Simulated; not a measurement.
# MgB2C2 (Pnnm): V_C-H, q = +3

Wanted: the geometry of V_C-H at charge +3 in MgB2C2 (Pnnm), and the states that it brings. We take a cell of 80 host atoms with 1 C taken out and 1 H put in.

Method: plane-wave PAW DFT, PBEsol; relaxation and single points of a defect supercell at fixed charge in a uniform background.

**1. Starting point**

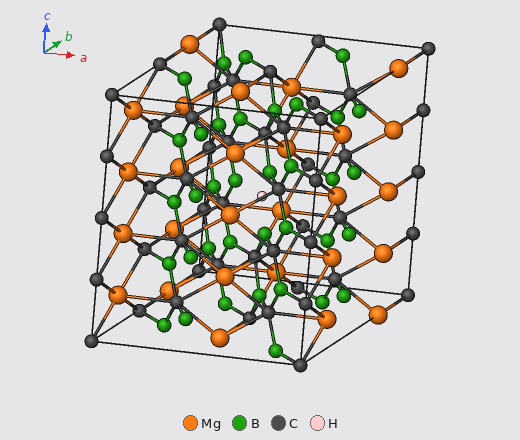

The starting structure, seen from a free direction (magnesium orange, boron green, carbon dark grey, hydrogen pink). Some periodic images of atoms are drawn too.

The cell holds 80 atoms: 16 Mg, 32 B, 31 C and 1 H. Cell: a = 8.529 Å, b = 8.529 Å, c = 11.064 Å, α = 90.0°, β = 90.0°, γ = 65.6°. It derives from MgB2C2 (space group Pnnm). Nearest the centre at fractional (0.497, 0.283, 0.625): H80 at 0.13 Å, B45 at 1.57 Å, B71 at 1.59 Å, B52 at 1.59 Å, Mg63 at 2.32 Å, Mg44 at 2.32 Å, Mg42 at 2.40 Å, C76 at 2.72 Å. The cell carries charge +3.

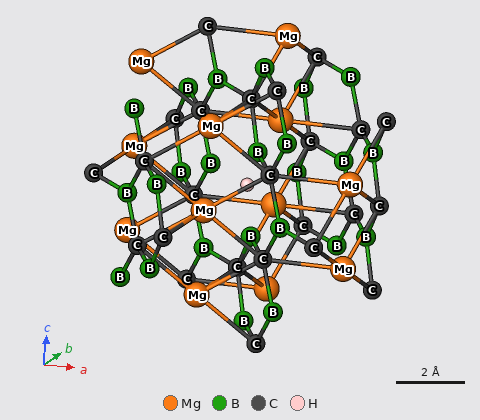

The atoms within 5 Å of the centre.

Coordinates:

```xyz
80
Lattice="4.6170 7.1710 0.0000 -4.6170 7.1710 0.0000 0.0000 0.0000 11.0636" Properties=species:S:1:pos:R:3 pbc="T T T"
Mg   -2.3085    3.5855    1.3829
Mg    2.3085    3.5855    1.3829
Mg    0.0000    0.0000    0.0000
Mg    0.0000    7.1710    0.0000
B    -0.5350    5.2320    1.3829
B    -0.5350   12.4030    1.3829
B     0.5350    1.9390    1.3829
B     0.5350    9.1100    1.3829
B    -1.7735    8.8175    0.0000
B     2.8435    8.8175    0.0000
B    -2.8435    5.5245    0.0000
B     1.7735    5.5245    0.0000
C    -0.9958    1.5835    1.3829
C    -0.9958    8.7545    1.3829
C     0.9958    5.5875    1.3829
C     0.9958   12.7585    1.3829
C    -1.3128    5.1690    0.0000
C     3.3043    5.1690    0.0000
C    -3.3043    9.1730    0.0000
C     1.3128    9.1730    0.0000
Mg   -2.3085    3.5855    4.1488
Mg    2.3085    3.5855    4.1488
Mg    0.0000    0.0000    2.7659
Mg    0.0000    7.1710    2.7659
B    -0.5350    5.2320    4.1488
B    -0.5350   12.4030    4.1488
B     0.5350    1.9390    4.1488
B     0.5350    9.1100    4.1488
B    -1.7735    8.8175    2.7659
B     2.8435    8.8175    2.7659
B    -2.8435    5.5245    2.7659
B     1.7735    5.5245    2.7659
C    -0.9958    1.5835    4.1488
C    -0.9958    8.7545    4.1488
C     0.9958    5.5875    4.1488
C     0.9958   12.7585    4.1488
C    -1.3128    5.1690    2.7659
C     3.3043    5.1690    2.7659
C    -3.3043    9.1730    2.7659
C     1.3128    9.1730    2.7659
Mg   -2.3085    3.5855    6.9147
Mg    2.3085    3.5855    6.9147
Mg    0.0000    0.0000    5.5318
Mg    0.0000    7.1710    5.5318
B    -0.5350    5.2320    6.9147
B    -0.5350   12.4030    6.9147
B     0.5350    1.9390    6.9147
B     0.5350    9.1100    6.9147
B    -1.7735    8.8175    5.5318
B     2.8435    8.8175    5.5318
B    -2.8435    5.5245    5.5318
B     1.7735    5.5245    5.5318
C    -0.9958    1.5835    6.9147
C    -0.9958    8.7545    6.9147
C     0.9958   12.7585    6.9147
C    -1.3128    5.1690    5.5318
C     3.3043    5.1690    5.5318
C    -3.3043    9.1730    5.5318
C     1.3128    9.1730    5.5318
Mg   -2.3085    3.5855    9.6806
Mg    2.3085    3.5855    9.6806
Mg    0.0000    0.0000    8.2977
Mg    0.0000    7.1710    8.2977
B    -0.5350    5.2320    9.6806
B    -0.5350   12.4030    9.6806
B     0.5350    1.9390    9.6806
B     0.5350    9.1100    9.6806
B    -1.7735    8.8175    8.2977
B     2.8435    8.8175    8.2977
B    -2.8435    5.5245    8.2977
B     1.7735    5.5245    8.2977
C    -0.9958    1.5835    9.6806
C    -0.9958    8.7545    9.6806
C     0.9958    5.5875    9.6806
C     0.9958   12.7585    9.6806
C    -1.3128    5.1690    8.2977
C     3.3043    5.1690    8.2977
C    -3.3043    9.1730    8.2977
C     1.3128    9.1730    8.2977
H     1.1176    5.6208    6.9147
```

Screening for the image-charge correction: ε∞ = (10.49, 6.47, 9.37), ε0 = (15.98, 10.31, 13.23), computed on the host (DFPT, PBEsol).

The cell's shortest repeat is 8.5 Å.

**2. Relaxation, PBEsol**

The atoms start from small random displacements, which break the site symmetry. Forces are taken at the zone centre alone. The cell holds 3 electrons fewer than the neutral one, with a uniform background that keeps it neutral on the whole.

Contents of qp3.relax/input.yaml:

```yaml
crystal:
  lattice:
    - [4.61704896, 7.1710112, 0.0]
    - [-4.61704896, 7.1710112, 0.0]
    - [0.0, 0.0, 2.76589616]
  atoms:
    - { symbol: Mg, position: [0.0, 0.5, 0.5] }
    - { symbol: Mg, position: [0.5, 0.0, 0.5] }
    - { symbol: Mg, position: [0.0, 0.0, 0.0] }
    - { symbol: Mg, position: [0.5, 0.5, 0.0] }
    - { symbol: B, position: [0.30686491, 0.42274145, 0.5] }
    - { symbol: B, position: [0.80686491, 0.92274145, 0.5] }
    - { symbol: B, position: [0.19313509, 0.07725855, 0.5] }
    - { symbol: B, position: [0.69313509, 0.57725855, 0.5] }
    - { symbol: B, position: [0.42274145, 0.80686491, 0.0] }
    - { symbol: B, position: [0.92274145, 0.30686491, 0.0] }
    - { symbol: B, position: [0.07725855, 0.69313509, 0.0] }
    - { symbol: B, position: [0.57725855, 0.19313509, 0.0] }
    - { symbol: C, position: [0.00257364, 0.21824658, 0.5] }
    - { symbol: C, position: [0.50257364, 0.71824658, 0.5] }
    - { symbol: C, position: [0.49742636, 0.28175342, 0.5] }
    - { symbol: C, position: [0.99742636, 0.78175342, 0.5] }
    - { symbol: C, position: [0.21824658, 0.50257364, 0.0] }
    - { symbol: C, position: [0.71824658, 0.00257364, 0.0] }
    - { symbol: C, position: [0.28175342, 0.99742636, 0.0] }
    - { symbol: C, position: [0.78175342, 0.49742636, 0.0] }
  supercell: [1, 1, 4]
  defects:
    - { vacancy: 54 }
    - { interstitial: { symbol: H, position: [0.512938, 0.270882, 0.625] } }
total_charge: 3
basis:
  ecutwfc: 420
  xc_grid: 2
hamiltonian:
  xc: pbesol
kpoints:
  mp_grid: { grid: [1, 1, 1] }
scf:
  occupations: { method: fixed }
  max_iter: 80
output:
  forces: true
  charged_corrections:
    epsilon: [10.49, 6.47, 9.37]
    static_epsilon: [15.98, 10.31, 13.23]
    defect_position: [0.497092, 0.282568, 0.625]
relax:
  f_tol: 0.02
  max_steps: 80
  random_displacement: { seed: 5005 }
checkpoint:
  write: "../qp3.relax.run"
  compress: false
  write_wavefunctions: true
  write_every: 100000
```

On the command line:

```bash
dft run input.yaml --threads 4 --pin off --max-ram 6594MiB --backend cpu --events-out ev --progress --plain --runs-dir out
```

Numbers of over 12 decimals in the logs are rounded to 6 here.

What it wrote:

```text
[... repeated set-up lines and file paths are left out, and long positions are rounded to six places ...]
Engine: dft, x86_64-unknown-linux-gnu
Pseudopotentials: kind: paw
Pseudopotential: Mg, paw, valence charge 10, recommended cutoff 420 eV (normal), Mg.paw
Pseudopotential: B, paw, valence charge 3, recommended cutoff 420 eV (normal), B.paw
Pseudopotential: C, paw, valence charge 4, recommended cutoff 420 eV (normal), C.paw
Pseudopotential: H, paw, valence charge 1, recommended cutoff 420 eV (normal), H.paw
Functional definition: PBEsol
  exchange = pbesol_x
  correlation = pbesol_c
Crystal: 80 atoms, lattice volume = 732.606 Å³
Basis set: ecut = 420 eV, 14317 PW (Γ), exchange–correlation on 120×120×150 points (8 copies of the dense FFT grid, shifted against one another)
Bands: 269, of which v1, the nominal top of the filled ones, is band 189 counted from 1 (188 counted from 0)
Symmetry: 1 space group operations
k-points: 1
Non-local potential: Mg, projectors of the file, l = 0: 3, l = 1: 2, l = 2: 1
Non-local potential: B, projectors of the file, l = 0: 2, l = 1: 2, l = 2: 1
Non-local potential: C, projectors of the file, l = 0: 2, l = 1: 2, l = 2: 1
Non-local potential: H, projectors of the file, l = 0: 2, l = 1: 1
PAW form: soft (Blöchl's): semilocal exchange-correlation on the pseudo side does not see the compensation charge
PAW frozen core: Mg, regenerated for the run's functional, and the local potential with it (the file was generated under x = pbe(κ = 0.804, μ = 0.219515), c = pbe(β = 0.066725))
PAW frozen core: B, regenerated for the run's functional, and the local potential with it (the file was generated under x = pbe(κ = 0.804, μ = 0.219515), c = pbe(β = 0.066725))
PAW frozen core: C, regenerated for the run's functional, and the local potential with it (the file was generated under x = pbe(κ = 0.804, μ = 0.219515), c = pbe(β = 0.066725))
PAW one-centre angular grid: Mg, 110 points (default); XC on 64 Gauss nodes
PAW one-centre angular grid: B, 110 points (default); XC on 64 Gauss nodes
PAW one-centre angular grid: C, 110 points (default); XC on 64 Gauss nodes
PAW one-centre angular grid: H, 110 points (default); XC on 64 Gauss nodes
Initial density: superposition of atomic densities (neutral atoms scaled as one to the charged cell's electrons: chi_scale 0, normalization atom), corrected by the library's trained network
Initial wavefunctions: pseudopotential atomic-orbital guess
Functional: x = pbesol(κ = 0.804, μ = 0.123457), c = pbesol(β = 0.046)
SCF iter   1: F=—  HF=-43169.041031 eV  |F-HF|=—  |Δ(HF+E_count)|=         —  Δρ=1.78e-2  dr2=5.59e0  ethr=1.77e-3  ⟨swp⟩=5.0  Hψ=873  notcnv=0  defer=73
preconditioner: auto → Resta (q_TF=auto, 2.443 Å⁻¹)  ε∞=4.2  [insulator: Δε(μ)=0.438 eV  Ē_g=12.155 eV  n_scr=190 (ndim 8)  ℏωp=21.7 eV  f_vac=0.004  ε∞_Penn≈4.2]
SCF iter   2: F=—  HF=-43167.962185 eV  |F-HF|=—  |Δ(HF+E_count)|=    1.08e0  Δρ=9.29e-3  dr2=1.13e0  ethr=1.48e-3  ⟨swp⟩=2.0  Hψ=286  notcnv=0  defer=77
SCF iter   3: F=—  HF=-43167.756845 eV  |F-HF|=—  |Δ(HF+E_count)|=   2.05e-1  Δρ=4.84e-3  dr2=4.45e-1  ethr=2.99e-4  ⟨swp⟩=2.0  Hψ=277  notcnv=0  defer=78
SCF iter   4: F=—  HF=-43167.663908 eV  |F-HF|=—  |Δ(HF+E_count)|=   9.29e-2  Δρ=2.85e-3  dr2=1.84e-1  ethr=1.18e-4  ⟨swp⟩=3.0  Hψ=293  notcnv=0  defer=78
SCF iter   5: F=—  HF=-43167.660351 eV  |F-HF|=—  |Δ(HF+E_count)|=   3.56e-3  Δρ=1.63e-3  dr2=5.03e-2  ethr=4.86e-5  ⟨swp⟩=2.0  Hψ=207  notcnv=0  defer=78
SCF iter   6: F=—  HF=-43167.655546 eV  |F-HF|=—  |Δ(HF+E_count)|=   4.80e-3  Δρ=1.04e-3  dr2=2.31e-2  ethr=1.33e-5  ⟨swp⟩=1.0  Hψ=277  notcnv=0  defer=78
SCF iter   7: F=—  HF=-43167.653148 eV  |F-HF|=—  |Δ(HF+E_count)|=   2.40e-3  Δρ=5.39e-4  dr2=6.76e-3  ethr=6.12e-6  ⟨swp⟩=1.0  Hψ=196  notcnv=0  defer=77
SCF iter   8: F=—  HF=-43167.652673 eV  |F-HF|=—  |Δ(HF+E_count)|=   4.75e-4  Δρ=5.88e-5  dr2=5.62e-5  ethr=1.79e-6  ⟨swp⟩=2.0  Hψ=198  notcnv=0  defer=73
SCF iter   9: F=—  HF=-43167.652683 eV  |F-HF|=—  |Δ(HF+E_count)|=   1.01e-5  Δρ=3.34e-5  dr2=1.83e-5  ethr=1.49e-8  ⟨swp⟩=2.0  Hψ=320  notcnv=0  defer=75
SCF iter  10: F=-43167.652682 eV  HF=-43167.652682 eV  |F-HF|=1.84e-8  |Δ(HF+E_count)|=   1.53e-6  Δρ=6.77e-6  dr2=4.53e-7  ethr=2.65e-9  ⟨swp⟩=3.0  Hψ=628  notcnv=0
SCF 1 converged in 10 iterations: F = -43167.652682 eV  dr2 = 4.53e-7
  greatest PAW one-centre occupation: 1.000 electrons in one spin orbital (limit 2), on the Mg atom at site 2 (counted from 0), in its partial waves of l = 0
relax step   1: F+E_penalty+E_count = -43167.65268167 eV  Δ(F+E_penalty+E_count) = +0.000e0 eV  max|allowed force component| = 4.691e0 eV/Å  Δτ_max = 0.0000 Å  (10 SCF iters, dr2 threshold 1.00e-5 eV, accepted)
[... the SCF cycles and remarks between the steps are left out from here to the last step ...]
relax step   2: F+E_penalty+E_count = -43173.72194248 eV  Δ(F+E_penalty+E_count) = -6.069e0 eV  max|allowed force component| = 2.421e0 eV/Å  Δτ_max = 0.1412 Å  (6 SCF iters, dr2 threshold 1.00e-4 eV, accepted)
relax step   3: F+E_penalty+E_count = -43175.62047398 eV  Δ(F+E_penalty+E_count) = -1.899e0 eV  max|allowed force component| = 8.331e-1 eV/Å  Δτ_max = 0.1838 Å  (6 SCF iters, dr2 threshold 1.00e-4 eV, accepted)
relax step   4: F+E_penalty+E_count = -43175.82056270 eV  Δ(F+E_penalty+E_count) = -2.001e-1 eV  max|allowed force component| = 5.781e-1 eV/Å  Δτ_max = 0.2000 Å  (5 SCF iters, dr2 threshold 8.22e-5 eV, accepted)
relax step   5: F+E_penalty+E_count = -43175.87967215 eV  Δ(F+E_penalty+E_count) = -5.911e-2 eV  max|allowed force component| = 3.266e-1 eV/Å  Δτ_max = 0.1197 Å  (5 SCF iters, dr2 threshold 3.96e-5 eV, accepted)
relax step   6: F+E_penalty+E_count = -43175.90187108 eV  Δ(F+E_penalty+E_count) = -2.220e-2 eV  max|allowed force component| = 2.025e-1 eV/Å  Δτ_max = 0.0698 Å  (4 SCF iters, dr2 threshold 3.41e-5 eV, accepted)
relax step   7: F+E_penalty+E_count = -43175.89822001 eV  Δ(F+E_penalty+E_count) = +3.651e-3 eV  max|allowed force component| = 3.139e-1 eV/Å  Δτ_max = 0.0539 Å  (5 SCF iters, dr2 threshold 1.31e-5 eV, rejected (line search))
relax step   8: F+E_penalty+E_count = -43175.91026458 eV  Δ(F+E_penalty+E_count) = -8.394e-3 eV  max|allowed force component| = 7.166e-2 eV/Å  Δτ_max = 0.0264 Å  (7 SCF iters, accepted)
relax step   9: F+E_penalty+E_count = -43175.91137561 eV  Δ(F+E_penalty+E_count) = -1.111e-3 eV  max|allowed force component| = 4.227e-2 eV/Å  Δτ_max = 0.0113 Å  (5 SCF iters, dr2 threshold 6.43e-7 eV, accepted)
relax step  10: F+E_penalty+E_count = -43175.91152210 eV  Δ(F+E_penalty+E_count) = -1.465e-4 eV  max|allowed force component| = 2.489e-2 eV/Å  Δτ_max = 0.0128 Å  (5 SCF iters, accepted)
SCF iter   1: F=—  HF=-43175.911636 eV  |F-HF|=—  |Δ(HF+E_count)|=         —  Δρ=2.26e-4  dr2=3.84e-4  ethr=6.55e-7  ⟨swp⟩=4.0  Hψ=462  notcnv=0  defer=78
SCF iter   2: F=—  HF=-43175.911524 eV  |F-HF|=—  |Δ(HF+E_count)|=   1.13e-4  Δρ=1.10e-4  dr2=5.90e-5  ethr=1.02e-7  ⟨swp⟩=2.0  Hψ=278  notcnv=0  defer=73
SCF iter   3: F=—  HF=-43175.911669 eV  |F-HF|=—  |Δ(HF+E_count)|=   1.46e-4  Δρ=2.22e-5  dr2=2.53e-6  ethr=1.56e-8  ⟨swp⟩=2.0  Hψ=363  notcnv=0  defer=73
SCF iter   4: F=—  HF=-43175.911669 eV  |F-HF|=—  |Δ(HF+E_count)|=   1.91e-7  Δρ=5.29e-6  dr2=2.37e-7  ethr=6.68e-10  ⟨swp⟩=2.0  Hψ=369  notcnv=0  defer=73
SCF iter   5: F=-43175.911669 eV  HF=-43175.911669 eV  |F-HF|=2.86e-9  |Δ(HF+E_count)|=   3.57e-9  Δρ=1.59e-6  dr2=2.39e-8  ethr=2.65e-11  ⟨swp⟩=4.0  Hψ=697  notcnv=0
SCF 11 converged in 5 iterations: F = -43175.911669 eV  dr2 = 2.39e-8
relax step  11: F+E_penalty+E_count = -43175.91166919 eV  Δ(F+E_penalty+E_count) = -1.471e-4 eV  max|allowed force component| = 9.800e-3 eV/Å  Δτ_max = 0.0033 Å  (5 SCF iters, accepted)
NSCF: frozen V_eff on 1 k-points
the band table was solved once a step of the walk had ended and its energy, with any forces and stress, was formed, with the checks that follow a solve (1268 applications of the Hamiltonian). They found nothing against the state; [...]
SCF converged after 5 iterations
Free energy (F): -43175.911669 eV
Harris-Foulkes:  -43175.911669 eV  (|F-HF|=2.86e-9)
Internal energy: -43175.911669 eV  (E = F + TS)
E sigma→0 (E₀):  -43175.911669 eV
Fermi energy:    7.731869 eV
--- Per-component energies (eV) ---
  E_band       = -4915.004352
  E_kinetic    = 5566.704459
  E_local      = -30351.227958  (includes V_loc(G=0)·N_el)
  E_nonlocal   = 2744.011690
  E_hartree    = 10743.856948
  E_xc         = -2965.683871
  E_vxc        = -3659.896455  (∫ρ·V_xc dr)
  E_paw        = -9858.303736  (= ΣΔE_a)
  E_vpaw       = -702.311550  (= ΣTr[D̂ρ^β])
  E_aug_tail   = -0.001016  (compensation charges beyond the density's cutoff)
  E_ewald      = -19057.334846
  E_core_change = 2.066662  (= ΣΔE_core)
  E_smearing   = -0.000000  (= −TS)
  E_closure    = -0.000000  (closes the sum)
  E_deformation_potential = 49.430011  (in the stress; not in F)
  Σ components = -43175.911669   (vs F -43175.911669, Δ=0.00e0)
--- Forces (eV/Å), atoms counted from 1 ---
  atom   1  Mg    -0.00089848     0.00161476     0.00003513
  atom   2  Mg     0.00092864     0.00252952     0.00018190
  [... 39 atoms left out ...]
  atom  42  Mg     0.00232446     0.00129737     0.00027016
  [... 1 atom left out ...]
  atom  44  Mg     0.00022464     0.00085602    -0.00152711
  atom  45  B     -0.00174111    -0.00012754    -0.00050405
  [... 6 atoms left out ...]
  atom  52  B     -0.00578939     0.00980009     0.00045763
  [... 3 atoms left out ...]
  atom  56  C      0.00092708     0.00105165     0.00401380
  [... 6 atoms left out ...]
  atom  63  Mg     0.00197342    -0.00228781    -0.00052113
  [... 7 atoms left out ...]
  atom  71  B     -0.00299194    -0.00080220    -0.00347644
  [... 4 atoms left out ...]
  atom  76  C     -0.00178742    -0.00069297    -0.00284451
  atom  77  C      0.00088449     0.00011754     0.00667210
  [... 2 atoms left out ...]
  atom  80  H     -0.00195892    -0.00213597     0.00182297
  max |Σ_I F_I| component: 6.17e-5 eV/Å
--- Charged-cell corrections in eV (Makov–Payne, q = +3.000 e, ε = [15.980, 10.310, 13.230]) ---
  F (periodic)     = -43175.911669  (uncorrected; the corrections below are reported, never added to it)
  E_corr1          = +1.536103  (monopole, q²α_M/2ε̄L, of the cell on which ε is isotropic)
  F Makov-Payne    = -43174.375567  (F + E_corr1; no measured alignment; for a localised charge, not one spread in a band: unchecked)
  no potential alignment in this run, which stands beside a crystal: run the host's input off dft write-host-input, and read the two finished runs by dft place-levels (neither reads a slab, a wire or a sheet, whose cell leaves a vacuum)
--- Band table (eV) ---
  k-point 0: bands = ["-67.0960", "-66.9950", "-66.9209", "-66.8996", [... 261 left out ...] "17.0790", "17.1454", "17.2193", "17.2368"]
--- Relaxed structure (11 steps of the walk, 10 accepted, 0 SCFs on fresh bases) ---
  F+E_penalty+E_count = -43175.91166919 eV   max|allowed force component| = 9.800e-3 eV/Å
  atoms:
    - { symbol: Mg, position: [-0.001258, 0.498123, 0.125443] }
    - { symbol: Mg, position: [0.500895, -0.002887, 0.125846] }
    [... 39 atoms left out ...]
    - { symbol: Mg, position: [0.506152, -0.012672, 0.625258] }
    [... 1 atom left out ...]
    - { symbol: Mg, position: [0.498743, 0.503876, 0.496049] }
    - { symbol: B, position: [0.277404, 0.457194, 0.624294] }
    [... 6 atoms left out ...]
    - { symbol: B, position: [0.588501, 0.186455, 0.487295] }
    [... 3 atoms left out ...]
    - { symbol: C, position: [0.221994, 0.501851, 0.498384] }
    [... 6 atoms left out ...]
    - { symbol: Mg, position: [0.498279, 0.505417, 0.753611] }
    [... 7 atoms left out ...]
    - { symbol: B, position: [0.605535, 0.175365, 0.781710] }
    [... 4 atoms left out ...]
    - { symbol: C, position: [0.223238, 0.500905, 0.751580] }
    - { symbol: C, position: [0.721692, 0.000762, 0.749087] }
    [... 2 atoms left out ...]
    - { symbol: H, position: [0.523953, 0.265230, 0.593353] }
```

It took 28 s on 4 threads of Intel Xeon Platinum 8375C at 2.90GHz (Ice Lake), shared host; peak memory 1 GiB.

Step by step:

| step | energy less that of the first step (eV) | largest force component (eV/Å) |
| --- | --- | --- |
| 1 | 0.0000 | 4.6914 |
| 2 | -6.0693 | 2.4211 |
| 3 | -7.9678 | 0.8331 |
| 4 | -8.1679 | 0.5781 |
| 5 | -8.2270 | 0.3266 |
| 6 | -8.2492 | 0.2025 |
| 7 | -8.2455 | 0.3139 |
| 8 | -8.2576 | 0.0717 |
| 9 | -8.2587 | 0.0423 |
| 10 | -8.2588 | 0.0249 |
| 11 | -8.2590 | 0.0098 |

Relaxation step 7 was tried and not accepted.

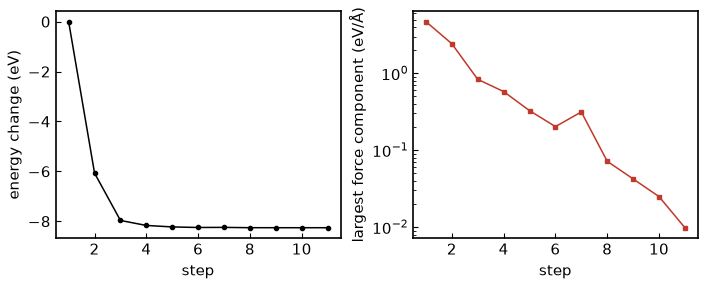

Energy and largest force along the relaxation.

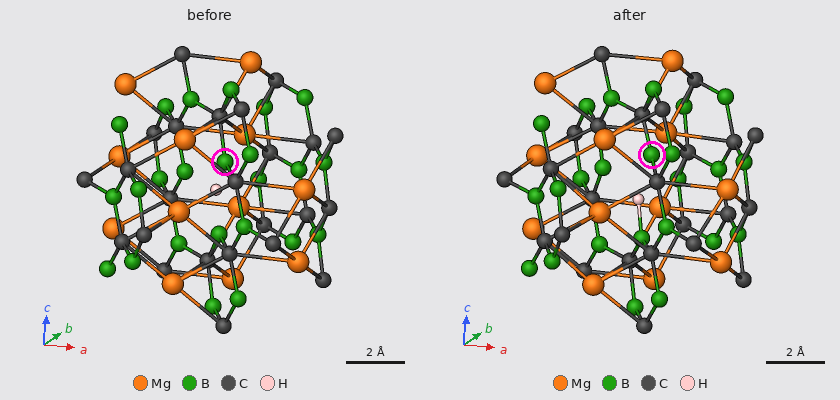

Before and after: the atoms that start within 5 Å of the centre. B71, which moves most, is ringed if it is among them.

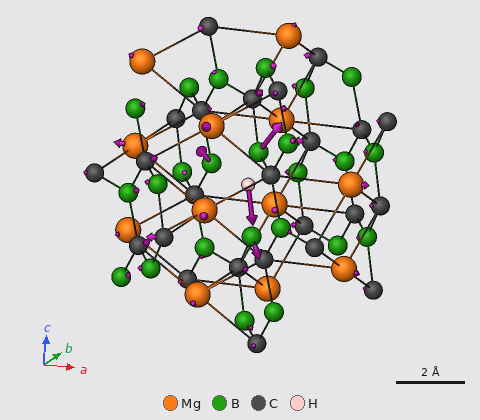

Displacements in the relaxation from the typed sites near the centre, exaggerated, the mean shift taken out; the longest in the cell stands for 0.41 Å.

The atoms that moved most (Å, from the sites as typed, ahead of the random displacement, the mean shift of all atoms taken out):

| atom | dx | dy | dz | length |
| --- | --- | --- | --- | --- |
| B71 | 0.207 | 0.076 | 0.350 | 0.413 |
| H80 | 0.071 | 0.039 | -0.351 | 0.360 |
| B45 | -0.301 | 0.037 | -0.009 | 0.303 |
| B52 | 0.077 | 0.033 | -0.141 | 0.164 |
| Mg61 | 0.075 | -0.086 | 0.040 | 0.121 |
| Mg41 | -0.074 | -0.087 | -0.001 | 0.114 |
| C54 | -0.033 | -0.097 | 0.002 | 0.102 |
| Mg42 | 0.081 | -0.046 | 0.002 | 0.093 |

The largest force component ends at 0.0098 eV/Å, within the tolerance of 0.02 eV/Å. The energy fell by 8.26 eV, counted from the randomly displaced start.

Neighbours of the ideal centre at the end:

| atom | distance (Å) |
| --- | --- |
| H80 | 0.411 |
| B52 | 1.753 |
| B45 | 1.849 |
| B71 | 1.999 |
| Mg44 | 2.371 |
| Mg63 | 2.378 |
| Mg42 | 2.487 |
| C76 | 2.699 |
| C56 | 2.708 |
| C57 | 2.734 |
| C77 | 2.742 |

Neighbours of the added atoms: H80: B52 1.35, B45 2.09, B71 2.23 Å.

[end of part 1 of 2]

[Logs are printed without paths, hosts, clocks, repeated set-up lines and the standing remarks that a program may print on its own settings, such as how far it seeks lower states.]

[Hosts, paths, dates, database ids (printed as entryN), source tags and the programs' standing remarks are cut or masked in the printed files.]

[A defect's name tells the site on which it was built; relaxed atoms can leave that site.]

[For some hosts the program warned that the k-mesh of the response run may be too coarse for force constants and the static dielectric constant; such warnings are not shown here.]
